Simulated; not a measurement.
# KNbF₆: the ⁹³Nb central transition at 11.7 and 23.5 T

KNbF₆ in the tetragonal space group P4̄c2. The field gradients at the nuclei come from a PBEsol calculation by the program. ⁹³Nb has spin 9/2. Drawn is its central transition under fast spinning, to second order in the quadrupolar coupling, with 0.36 ppm of broadening; dotted lines mark the isotropic shift.

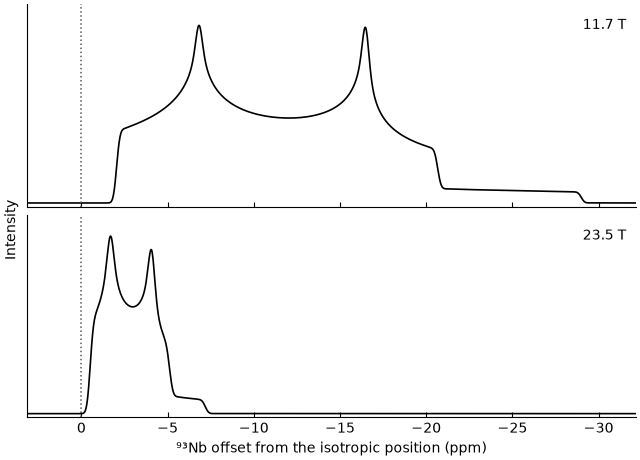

| site | neighbours | atoms in the computed cell | C_Q (MHz) | η |
| --- | --- | --- | --- | --- |
| Nb | six F at 1.90 to 1.91 Å | 2 | 11.10 | 0.29 |

The steps and horns of the line aren't separate sites; they belong to crystallites turned differently against the field. The second-order effect pulls the line to the right of its isotropic position, the centre of gravity of Nb by 11.8 ppm at 11.7 T and by 2.9 ppm at 23.5 T. In ppm it falls with the square of the field, so the line also narrows by the same factor, 4.0.

Cost of the run (SCF and fields at the nuclei, PBEsol, KNbF6, 16 atoms, k-mesh 4×4×3, cutoff 420 eV): 8.1 s of wall time on 4 threads of Arm Neoverse V1, shared host.
